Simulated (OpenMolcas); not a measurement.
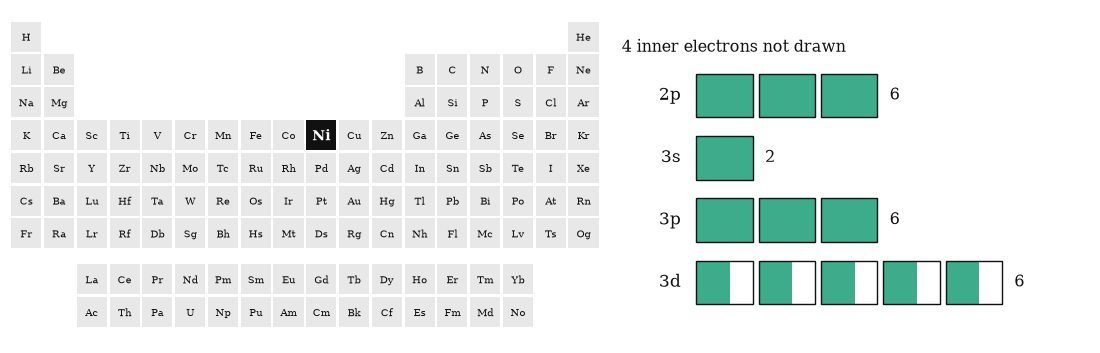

Fig. 1: Left, the place of nickel in the periodic table; right, the outer shells of the leading configuration of the lowest level: a box for each of the 2l + 1 orbitals, shaded by the share of the shell that is filled, with the electron count at the right.

Multiconfigurational calculation for Ni⁴⁺ (part 1 of 2)

Ni⁴⁺, among 8 point charges of −1.6 e at 1.72 Å, cube (Oh), whose field is part of the energies. Computed at this level: state-averaged CASSCF, active space 6 electrons in the shell 3d, basis ANO-RCC-VDZP, DKH2 scalar Hamiltonian, spin-orbit coupling by RASSI with atomic mean-field integrals (OpenMolcas).

## Input file
```
&GATEWAY
Coord
1

Ni 0.0 0.0 0.0
Basis=ANO-RCC-VDZP
Group=XYZ
NoMove
AngMom=0.0 0.0 0.0
AMFI
XField
4 Angstrom 0
0.993042 0.993042 0.993042 -1.600000
0.993042 0.993042 -0.993042 -1.600000
0.993042 -0.993042 0.993042 -1.600000
0.993042 -0.993042 -0.993042 -1.600000
&SEWARD
&RASSCF
FileOrb=start.orb
Symmetry=1
Spin=5
nActEl=6 0 0
Inactive=3 6
Ras2=5 0
CIRoot=5 5 1
SDav=5
CIMx=300
Iter=120 100
PrWF=0.3
OrbListing=Nothing
MaxOrb=0
>>> COPY $Project.JobIph JOB001
&RASSCF
FileOrb=start.orb
Symmetry=1
Spin=3
nActEl=6 0 0
Inactive=3 6
Ras2=5 0
CIRoot=45 45 1
SDav=45
CIMx=300
Iter=120 100
PrWF=0.3
OrbListing=Nothing
MaxOrb=0
>>> COPY $Project.JobIph JOB002
&RASSCF
FileOrb=start.orb
Symmetry=1
Spin=1
nActEl=6 0 0
Inactive=3 6
Ras2=5 0
CIRoot=50 50 1
SDav=50
CIMx=300
Iter=120 100
PrWF=0.3
OrbListing=Nothing
MaxOrb=0
>>> COPY $Project.JobIph JOB003
&RASSI
NrOfJobIphs=3 5 45 50
1 2 3 4 5
1 2 3 4 5 6 7 8 9 10 11 12 13 14 15 16 17 18 19 20 21 22 23 24 25 26 27
28 29 30 31 32 33 34 35 36 37 38 39 40 41 42 43 44 45
1 2 3 4 5 6 7 8 9 10 11 12 13 14 15 16 17 18 19 20 21 22 23 24 25 26 27
28 29 30 31 32 33 34 35 36 37 38 39 40 41 42 43 44 45 46 47 48 49 50
IphNames
JOB001
JOB002
JOB003
EJob
SpinOrbit
DIPRint=1.0
SOCoupling=1000.0
Subsets=2
Property=9
'ANGMOM' 1 'ANGMOM' 2 'ANGMOM' 3 'MLTPL  1' 1 'MLTPL  1' 2 'MLTPL  1' 3
'AMFI' 1 'AMFI' 2 'AMFI' 3
SOProperty=3
'ANGMOM' 1 'ANGMOM' 2 'ANGMOM' 3
```

The file start.orb holds starting orbitals from an earlier step. A driver script formed the levels outside the program, from RASSI's spin-orbit matrix and the active-space energies, averaged over the components of each term or state.

Hardware: 1 thread of Arm Neoverse V2, 24 GiB of memory available, shared host.

Run as:
```bash
OMP_NUM_THREADS=1 MOLCAS_MEM=1689 MOLCAS_PROJECT=a pymolcas a.inp > a.log  # once for each step of the input, in one work folder
```

## The program's output (extracts)
```
--- SEWARD ---
Basis set label: NI.ANO-RCC...5S4P2D1F.

      Electronic valence basis set:
      ------------------
      Associated Effective Charge  28.000000 au
      Associated Actual Charge     28.000000 au
      Nuclear Model: Point charge

      Shell  nPrim  nBasis  Cartesian Spherical Contaminant
         s      21       5        X
         p      15       4        X
         d      10       2                 X
         f       6       1                 X
                  Relativistic Douglas-Kroll-Hess integrals:
                    - DKH order of Hamiltonian: 2
                    - DKH order of Properties : 0
                  Atomic mean-field integrals
--- RASSCF ---
Wave function specifications:
      -----------------------------

      Number of closed shell electrons          18
      Number of electrons in active shells       6
      Max number of holes in RAS1 space          0
      Max nr of electrons in RAS3 space          0
      Number of inactive orbitals                9
      Number of active orbitals                  5
      Number of secondary orbitals              20
      Spin quantum number                      2.0
      State symmetry                             1
Orbital specifications:
      -----------------------

      Symmetry species                           1   2
                                                ag  au
      Frozen orbitals                            0   0
      Inactive orbitals                          3   6
      Active orbitals                            5   0
      RAS1 orbitals                              0   0
      RAS2 orbitals                              5   0
      RAS3 orbitals                              0   0
      Secondary orbitals                         7  13
      Deleted orbitals                           0   0
      Number of basis functions                 15  19
      Number of CSFs                             5
      Number of root(s) required                 5
      Iter CI   SX   CI       RASSCF       Energy    max ROT     max BLB   max BLB  Level Ln srch  Step   QN
          iter iter root      energy       change     param      element    value   shift minimum  type update
 Nr of preliminary CI iterations:   1
      Total energies have been shifted. Add                -1000.00 au
        1   1    6    0  -529.88697852    0.00E+00  -2.09E-01*   4  11 1  8.55E-01*  0.00   0.00    SX    NO
        2   1    6    0  -530.70938076   -8.22E-01*  3.79E-02    5  11 2  4.08E-01*  0.32   0.00    SX    NO
        3   1    5    0  -530.75076778   -4.14E-02* -2.48E-02    6  12 2 -7.21E-02*  0.15   0.00    SX    NO
        4   1    5    0  -530.75597741   -5.21E-03* -1.12E-02    5  11 2  5.55E-02*  0.23   0.00    SX    NO
        5   1    5    0  -530.75729286   -1.32E-03* -3.72E-03    5  11 2 -2.42E-02*  0.19   0.68    QN   YES
        6   1    4    0  -530.75768663   -3.94E-04* -5.83E-05    4  11 1  2.09E-04*  0.21   1.01    QN   YES
        7   1    3    0  -530.75768669   -6.12E-08* -6.61E-06    6  12 2  3.98E-05   0.21   1.11    QN   YES
        8   1    3    0  -530.75768669   -1.13E-09  -2.19E-07    6  12 2  3.23E-06   0.21   1.04    QN   YES
      Convergence after  8 iterations
        9   1    3    0  -530.75768669   -3.64E-12  -2.19E-07    3  12 2 -8.10E-08   0.21   1.04    QN   YES
      Natural orbitals and occupation numbers for root  1
      sym 1:   1.000000   1.000000   2.000000   1.000000   1.000000
      Natural orbitals and occupation numbers for root  2
      sym 1:   1.000000   1.000000   1.000000   1.000000   2.000000
      Natural orbitals and occupation numbers for root  3
      sym 1:   1.000000   1.000000   1.000000   2.000000   1.000000
::    RASSCF root number  1 Total energy:  -1530.76710650
::    RASSCF root number  2 Total energy:  -1530.76710650
::    RASSCF root number  3 Total energy:  -1530.75140681
::    RASSCF root number  4 Total energy:  -1530.75140681
::    RASSCF root number  5 Total energy:  -1530.75140681
--- RASSCF ---
Wave function specifications:
      -----------------------------

      Number of closed shell electrons          18
      Number of electrons in active shells       6
      Max number of holes in RAS1 space          0
      Max nr of electrons in RAS3 space          0
      Number of inactive orbitals                9
      Number of active orbitals                  5
      Number of secondary orbitals              20
      Spin quantum number                      1.0
      State symmetry                             1
Orbital specifications:
      -----------------------

      Symmetry species                           1   2
                                                ag  au
      Frozen orbitals                            0   0
      Inactive orbitals                          3   6
      Active orbitals                            5   0
      RAS1 orbitals                              0   0
      RAS2 orbitals                              5   0
      RAS3 orbitals                              0   0
      Secondary orbitals                         7  13
      Deleted orbitals                           0   0
      Number of basis functions                 15  19
      Number of CSFs                            45
      Number of root(s) required                45
      Iter CI   SX   CI       RASSCF       Energy    max ROT     max BLB   max BLB  Level Ln srch  Step   QN
          iter iter root      energy       change     param      element    value   shift minimum  type update
 Nr of preliminary CI iterations:   1
      Total energies have been shifted. Add                -1000.00 au
        1   1    3    0  -530.55456643    0.00E+00   8.21E-03    7  14 1 -2.39E-02*  0.20   0.00    SX    NO
        2   1    5    0  -530.55527131   -7.05E-04* -2.42E-03    6  12 2 -1.77E-02*  0.18   0.00    SX    NO
        3   1    4    0  -530.55536659   -9.53E-05* -1.50E-03    6  12 2  5.96E-03*  0.19   0.00    SX    NO
        4   1    4    0  -530.55538873   -2.21E-05* -7.07E-04    6  12 2 -3.49E-03*  0.19   0.00    SX    NO
        5   1    4    0  -530.55539422   -5.49E-06*  2.42E-04    6  12 2  1.67E-03*  0.19   0.66    QN   YES
        6   1    3    0  -530.55539609   -1.87E-06* -1.56E-06    6  12 2 -6.62E-06   0.19   1.00    QN   YES
        7   1    2    0  -530.55539609   -6.59E-11  -2.39E-07    6  12 2 -1.68E-06   0.19   1.22    QN   YES
      Convergence after  7 iterations
        8   1    2    0  -530.55539609   -4.55E-12  -2.39E-07    6  13 1 -3.09E-08   0.19   1.22    QN   YES
      Natural orbitals and occupation numbers for root  1
      sym 1:   1.011120   1.000832   1.810001   0.470368   1.707679
      Natural orbitals and occupation numbers for root  2
      sym 1:   0.998386   0.472580   1.817675   1.013299   1.698060
      Natural orbitals and occupation numbers for root  3
      sym 1:   0.477658   1.829519   1.682343   1.003085   1.007395
::    RASSCF root number  1 Total energy:  -1530.63788718
::    RASSCF root number  2 Total energy:  -1530.63788718
::    RASSCF root number  3 Total energy:  -1530.63788718
::    RASSCF root number  4 Total energy:  -1530.63228509
::    RASSCF root number  5 Total energy:  -1530.63228509
::    RASSCF root number  6 Total energy:  -1530.62459330
::    RASSCF root number  7 Total energy:  -1530.62459330
::    RASSCF root number  8 Total energy:  -1530.62459330
::    RASSCF root number  9 Total energy:  -1530.62311481
::    RASSCF root number 10 Total energy:  -1530.62311481
::    RASSCF root number 11 Total energy:  -1530.62311481
::    RASSCF root number 12 Total energy:  -1530.61309087
::    RASSCF root number 13 Total energy:  -1530.61309087
::    RASSCF root number 14 Total energy:  -1530.61309087
::    RASSCF root number 15 Total energy:  -1530.61125789
::    RASSCF root number 16 Total energy:  -1530.60551543
::    RASSCF root number 17 Total energy:  -1530.60551543
::    RASSCF root number 18 Total energy:  -1530.60551543
::    RASSCF root number 19 Total energy:  -1530.59922362
::    RASSCF root number 20 Total energy:  -1530.59518153
::    RASSCF root number 21 Total energy:  -1530.59518153
::    RASSCF root number 22 Total energy:  -1530.59518153
::    RASSCF root number 23 Total energy:  -1530.59250945
::    RASSCF root number 24 Total energy:  -1530.59250945
::    RASSCF root number 25 Total energy:  -1530.59171572
::    RASSCF root number 26 Total energy:  -1530.59171572
::    RASSCF root number 27 Total energy:  -1530.59171572
::    RASSCF root number 28 Total energy:  -1530.58298825
::    RASSCF root number 29 Total energy:  -1530.58298825
::    RASSCF root number 30 Total energy:  -1530.58298825
--- RASSCF ---
Wave function specifications:
      -----------------------------

      Number of closed shell electrons          18
      Number of electrons in active shells       6
      Max number of holes in RAS1 space          0
      Max nr of electrons in RAS3 space          0
      Number of inactive orbitals                9
      Number of active orbitals                  5
      Number of secondary orbitals              20
      Spin quantum number                      0.0
      State symmetry                             1
Orbital specifications:
      -----------------------

      Symmetry species                           1   2
                                                ag  au
      Frozen orbitals                            0   0
      Inactive orbitals                          3   6
      Active orbitals                            5   0
      RAS1 orbitals                              0   0
      RAS2 orbitals                              5   0
      RAS3 orbitals                              0   0
      Secondary orbitals                         7  13
      Deleted orbitals                           0   0
      Number of basis functions                 15  19
      Number of CSFs                            50
      Number of root(s) required                50
      Iter CI   SX   CI       RASSCF       Energy    max ROT     max BLB   max BLB  Level Ln srch  Step   QN
          iter iter root      energy       change     param      element    value   shift minimum  type update
 Nr of preliminary CI iterations:   1
      Total energies have been shifted. Add                -1000.00 au
        1   1    3    0  -530.45466576    0.00E+00  -3.73E-03    4  11 1 -1.08E-02*  0.19   0.00    SX    NO
        2   1    5    0  -530.45484080   -1.75E-04*  1.16E-03    6  11 2 -7.53E-03*  0.18   0.00    SX    NO
        3   1    4    0  -530.45486539   -2.46E-05* -7.19E-04    6  11 2  2.61E-03*  0.18   0.00    SX    NO
        4   1    4    0  -530.45487125   -5.86E-06*  3.43E-04    6  11 2 -1.53E-03*  0.18   0.00    SX    NO
        5   1    4    0  -530.45487274   -1.50E-06* -1.19E-04    6  11 2  7.47E-04*  0.18   0.66    QN   YES
        6   1    3    0  -530.45487327   -5.26E-07* -6.17E-07    6  11 2 -3.12E-06   0.18   1.00    QN   YES
        7   1    2    0  -530.45487327   -1.48E-11   1.03E-07    6  11 2 -6.65E-07   0.18   1.16    QN   YES
      Convergence after  7 iterations
        8   1    2    0  -530.45487327    6.82E-13   1.03E-07    6  13 1 -1.51E-08   0.18   1.16    QN   YES
      Natural orbitals and occupation numbers for root  1
      sym 1:   1.049419   0.612799   1.645795   0.963779   1.728208
      Natural orbitals and occupation numbers for root  2
      sym 1:   0.701246   0.786886   1.728208   1.137866   1.645795
      Natural orbitals and occupation numbers for root  3
      sym 1:   1.005776   0.543563   1.518234   1.000982   1.931445
::    RASSCF root number  1 Total energy:  -1530.57185241
::    RASSCF root number  2 Total energy:  -1530.57185241
::    RASSCF root number  3 Total energy:  -1530.57141943
::    RASSCF root number  4 Total energy:  -1530.57141943
::    RASSCF root number  5 Total energy:  -1530.57141943
::    RASSCF root number  6 Total energy:  -1530.56576679
::    RASSCF root number  7 Total energy:  -1530.56091377
::    RASSCF root number  8 Total energy:  -1530.56091377
::    RASSCF root number  9 Total energy:  -1530.56091377
::    RASSCF root number 10 Total energy:  -1530.56012322
::    RASSCF root number 11 Total energy:  -1530.55899817
::    RASSCF root number 12 Total energy:  -1530.55899817
::    RASSCF root number 13 Total energy:  -1530.55899817
::    RASSCF root number 14 Total energy:  -1530.55209163
::    RASSCF root number 15 Total energy:  -1530.55209163
::    RASSCF root number 16 Total energy:  -1530.55209163
::    RASSCF root number 17 Total energy:  -1530.54601834
::    RASSCF root number 18 Total energy:  -1530.54601834
::    RASSCF root number 19 Total energy:  -1530.53676458
::    RASSCF root number 20 Total energy:  -1530.53676458
::    RASSCF root number 21 Total energy:  -1530.53676458
::    RASSCF root number 22 Total energy:  -1530.53390613
::    RASSCF root number 23 Total energy:  -1530.50815331
::    RASSCF root number 24 Total energy:  -1530.50613350
::    RASSCF root number 25 Total energy:  -1530.50613350
::    RASSCF root number 26 Total energy:  -1530.49186492
::    RASSCF root number 27 Total energy:  -1530.49186492
::    RASSCF root number 28 Total energy:  -1530.49186492
::    RASSCF root number 29 Total energy:  -1530.45773498
::    RASSCF root number 30 Total energy:  -1530.45773498
```

(Continued in part 2.) Outcome of the run: converged.

The OpenMolcas run behind this took 20 s of wall time on one thread of Arm Neoverse V2. The machine was shared, so the time is rough.
